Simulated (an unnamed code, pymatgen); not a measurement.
# Which functional gets the lattice constants of Pd₅B₂ right?

Pd₅B₂ in the monoclinic space group C2/c, with a = 12.776 Å, b = 4.950 Å, c = 5.470 Å and β = 97.0°, as measured (Powder Diffraction 16, 98 (2001)). The cell and the atoms were relaxed at zero pressure with five functionals in the unnamed code.

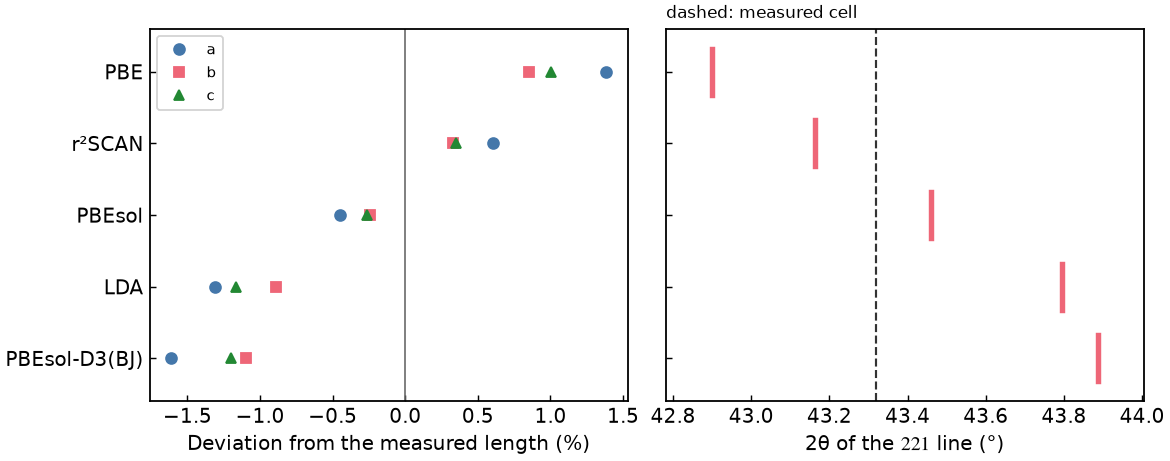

PBEsol comes closest to the measured volume (−1.0 %); PBEsol-D3(BJ) gives the smallest cell (−3.9 %) and PBE the largest (+3.3 %). LDA, PBEsol and PBE follow in their usual order: LDA binds most strongly, PBE least. The dispersion correction in PBEsol-D3(BJ) makes the cell's volume 2.9 % smaller than with PBEsol alone. In a powder pattern that matters: with Cu Kα radiation (1.5418 Å) the (221) line stands at 43.32° for the measured cell and between 42.90° and 43.89° for the computed ones. The computed cells leave out thermal expansion and zero-point motion, which usually make a real cell slightly larger; the temperature of the measurement isn't recorded.

| functional | a (Å) | b (Å) | c (Å) | volume (%) |
| --- | --- | --- | --- | --- |
| measured | 12.776 | 4.950 | 5.470 |  |
| PBEsol-D3(BJ) | 12.570 | 4.895 | 5.405 | −3.9 |
| LDA | 12.608 | 4.906 | 5.407 | −3.4 |
| PBEsol | 12.719 | 4.938 | 5.456 | −1.0 |
| r²SCAN | 12.853 | 4.966 | 5.490 | +1.3 |
| PBE | 12.952 | 4.992 | 5.525 | +3.3 |

Wall times of the underlying runs (B2Pd5), all on 4 threads of Arm Neoverse V2, shared host:

| program | run | level | atoms | k-mesh | cutoff | wall time |
| --- | --- | --- | --- | --- | --- | --- |
| pymatgen | X-ray powder pattern | – | – | – | – | 2 s |
| unnamed code | cell relaxation | PBEsol | 14 | 7×7×6 | 420 eV | 2.1 min |
| unnamed code | cell relaxation | PBEsol-D3(BJ) | 14 | 7×7×6 | 420 eV | 2.7 min |
| unnamed code | cell relaxation | r2SCAN | 14 | 7×7×6 | 500 eV | 5.6 min |
| unnamed code | cell relaxation | LDA | 14 | 7×7×6 | 420 eV | 2.3 min |
| unnamed code | cell relaxation | PBE | 14 | 7×7×6 | 420 eV | 2.4 min |
